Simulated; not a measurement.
# Where V_Al-H puts its levels in the gap of Al2O3 (R-3c), part 2 of 2

Wanted: the transition levels of a complex in Al2O3 (R-3c), from a cell of 80 host atoms with 1 Al taken out and 1 H put in.

Place-levels on PBEsol runs: charge-transition levels and formation energies with image-charge correction and potential alignment at the atomic sites; PAW set soft_1.

So far: Set-up; The runs of each charge state; Levels against the band edges, PBEsol.

### Step 3. Levels against the band edges, PBEsol (continued)

Levels between the charges placed, in eV above the valence top:

```tsv
	gap (eV)	(+1/0)	(0/−1)	(−1/−2)
PBEsol	6.04	-0.01	0.56	1.17
```

Corrections by state:

```tsv
charge	moment (μB)	image terms and alignment (eV)	band filling (eV)	ε used	over the lowest of its charge, as the program ranks them, band filling apart (eV)
+1	1.0	-0.105	-	principal values (9.66, 9.66, 11.75)	0.000
0	2.0	0.000	-	-	0.000
−1	1.0	0.489	-	principal values (9.66, 9.66, 11.75)	0.000
−2	0.0	1.382	-	principal values (9.66, 9.66, 11.75)	0.000
0	0.0	0.000	-	-	0.148
−2	2.0	1.244	-	principal values (9.66, 9.66, 11.75)	6.370
```

The charged structures listed were also run neutral, and place-levels reads from each pair, by the potential or the spins, how wide the charge is by which they differ; that can be the carrier of either run.

```tsv
charge	rms radius (Å)	spread where it is widest against the cell (Å)	wide from (Å)	reading
+1	3.4	2.13	1.36	wide
−1	4.1	2.68	1.36	wide
−2	3.9	2.51	1.36	wide
```

The neutral runs of these pairs need not share the spin of the lowest neutral state, and very wide values only mean spread over the cell.

From the program's caveats on the states, each cut to its opening words:

- charge +1 (1 μB): it parts from the run at its places by a charge that spreads by about 2.1 Å along one vector (1.4 Å or more is wide), by its potential at epsilon [3.29, 3.29, [...]
- charge +1 (1 μB), −1 (1 μB), 0, −2 (2 μB): its displacements don't fall off away from the defect: farther atoms stand 0.013 Å off the host's places
- charge 0 (2 μB): its displacements don't fall off away from the defect: farther atoms stand 0.011 Å off the host's places
- charge −1 (1 μB): it parts from the run at its places by a charge that spreads by about 2.7 Å along one vector (1.4 Å or more is wide), by its potential at epsilon [3.29, 3.29, [...]
- charge −2: it parts from the run at its places by a charge that spreads by about 2.5 Å along one vector (1.4 Å or more is wide), by its potential at epsilon [3.29, 3.29, [...]
- charge −2: its displacements don't fall off away from the defect: farther atoms stand 0.017 Å off the host's places
- charge −2 (2 μB): it parts from the run at its places by a charge that spreads by about 3.1 Å along one vector (1.4 Å or more is wide), by its potential at epsilon [3.29, 3.29, [...]
- charge −2 (2 μB): its moments are held at its close (magnetization.spin_locking), by a field of 3.409 eV a Bohr magneton, and its energy and levels are of the state that this [...]

The host's formation energy from the elements is -3.093 eV per atom; it sets how far the chemical potentials can move.

Limit set by the element alone; other compounds of these elements are not counted. Chemical potentials from the elements' reference states: Al 0.00 eV, O -5.15 eV, H 0.00 eV. Formation energy by charge state (Al-rich; gap 6.04 eV):

```tsv
charge	at valence top (eV)	at conduction bottom (eV)	correction included (eV)
+1	9.32	15.36	-0.10
0	9.31	9.31	0.00
−1	9.87	3.83	0.49
−2	11.03	-1.04	1.38
```

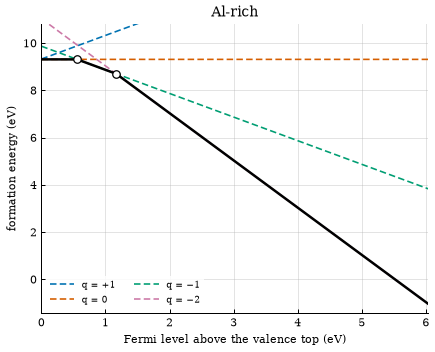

Formation energy against Fermi level; the thick line follows the lowest charge state and circles mark the transition levels.

Limit set by the element alone; other compounds of these elements are not counted. Chemical potentials from the elements' reference states: O 0.00 eV, Al -7.73 eV, H 0.00 eV. Formation energies (O-rich), with the Fermi level at the valence top and at the conduction bottom (gap 6.04 eV):

```tsv
charge	at valence top (eV)	at conduction bottom (eV)	correction included (eV)
+1	1.59	7.63	-0.10
0	1.57	1.57	0.00
−1	2.13	-3.91	0.49
−2	3.30	-8.78	1.38
```

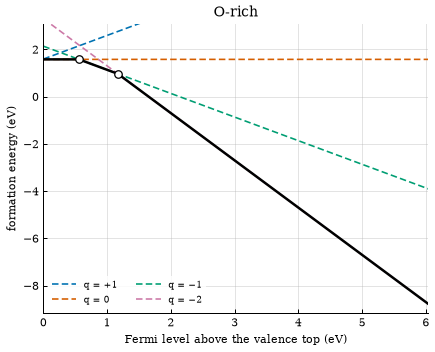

Formation energy against Fermi level; the thick line follows the lowest charge state and circles mark the transition levels.

### Step 4. The same at the relaxations' own k-points

The relaxations' own energies give the levels at their sampling, for comparison.

The input, levels.relax_mesh.yaml:

```yaml
host:
  run: host.relax.run
states: [qm2.relax.run, qm2_M2.relax.run, qm1_M1.relax.run, q0.relax.run, q0_M2.relax.run, qp1_M1.relax.run]
chemical_potentials:
  Al:
    energy: -524.554572
    dataset: <sha256 of the dataset>
  H:
    energy: -15.609228
    dataset: "<sha256 of the dataset>"
```

Launch:

```sh
dft place-levels levels.relax_mesh.yaml -- --threads 4 --pin off --max-ram 7536MiB
```

The log of the run:

```text
(+1/0) 0.007 eV beneath the valence edge, in the valence band
(0/-1) 0.567 eV above the valence edge, 5.469 eV under the conduction edge
(-1/-2) 1.194 eV above the valence edge, 4.842 eV under the conduction edge
formation energy of charge +1: +9.268 eV with the Fermi level at the valence edge
formation energy of charge 0: +9.261 eV with the Fermi level at the valence edge
formation energy of charge -1: +9.828 eV with the Fermi level at the valence edge
formation energy of charge -2: +11.023 eV with the Fermi level at the valence edge
  edges by pbesol, gap 6.036 eV; the host is sampled to repeats of 9.55 Å
[... the lines on each state left out ...]
```

Elapsed: 0.32 s, on 4 threads of Intel Xeon Platinum 8259CL at 2.50GHz (Skylake/Cascade Lake), shared host.

Levels between neighbouring charges, in eV above the valence top:

```tsv
	gap (eV)	(+1/0)	(0/−1)	(−1/−2)
one point at (¼, ¼, ¼)	6.04	-0.01	0.57	1.19
a 2×2×2 shifted mesh	6.04	-0.01	0.56	1.17
```

Going from one point at (¼, ¼, ¼) to a 2×2×2 shifted mesh moves the levels that carry no band-filling term by up to 0.03 eV and formation energies against the elements by up to 0.05 eV.

### Step 5. What came out

```
gap of the host                                                          : 6.04 eV (PBEsol)
level (plus 1/0)                                                         : 0.01 eV below the valence top
level (0/minus 1)                                                        : 0.56 eV above the valence top
level (minus 1/minus 2)                                                  : 1.17 eV above the valence top
lowest of the charges placed, just above the valence top (0.02 eV)       : 0
lowest of the charges placed, just below the conduction bottom (0.02 eV) : −2
lowest formation energy at mid-gap of the charges run, Al-rich           : 4.99 eV
lowest formation energy at mid-gap of the charges run, O-rich            : -2.74 eV
```

**Reading.** Of the charges placed (−2, −1, 0 and +1), the lowest changes at 0.56 eV (0/−1) and 1.17 eV (−1/−2) above the valence top, in a gap of 6.04 eV. (+1/0) lies 0.01 eV from a band edge, less than the doubt on such levels. Charges below −2 were not placed, so these runs say nothing of levels that involve them. States placed: +1 at 1 μB; 0 at 2 μB and 0 μB; −1 at 1 μB; −2 at 0 μB and 2 μB. Other spin states or structures, where not listed, weren't placed. H is taken at its element; compounds, which aren't counted here, bound the chemical potentials and would shift these formation energies. Going from one point at (¼, ¼, ¼) to a 2×2×2 shifted mesh moves the levels that carry no band-filling term by up to 0.03 eV and formation energies against the elements by up to 0.05 eV. What this leaves open: PBEsol makes the gap too small and tends to spread out bound carriers; where a gas molecule sets a chemical potential or the host's formation energy, its binding is uncorrected; force components of up to 0.14 eV/Å remain in a run at the final settings.

Comparison with the measured values:

```
                                                                                                 quantity  measured           PBEsol
band gap (least gap of the host; the measured gap is an optical one, which needn't be the least gap) (eV)       8.7  6.04 (-2.66 eV)
```

Measured values from pmc:5906618 (2018).

Verdict: The band gap is off by -2.66 eV: a clear miss. Local and semilocal functionals usually give gaps below the measured ones. An optical gap can lie under the band gap by the exciton's binding. Zero-point and thermal motion shift the measured gap.

[Logs are printed without paths, hosts, clocks, repeated set-up lines and the standing remarks that a program may print on its own settings, such as how far it seeks lower states.]

[Hosts, paths, dates, database ids (printed as entryN), source tags and the programs' standing remarks are cut or masked in the printed files.]

[Where a table of states has a column of steps, it counts the stored structures, which are thinned; the runs took as many ionic steps or more.]

[A defect's name tells the site on which it was built; relaxed atoms can leave that site.]

[For some hosts the program warned that the k-mesh of the response run may be too coarse for force constants and the static dielectric constant; such warnings are not shown here.]
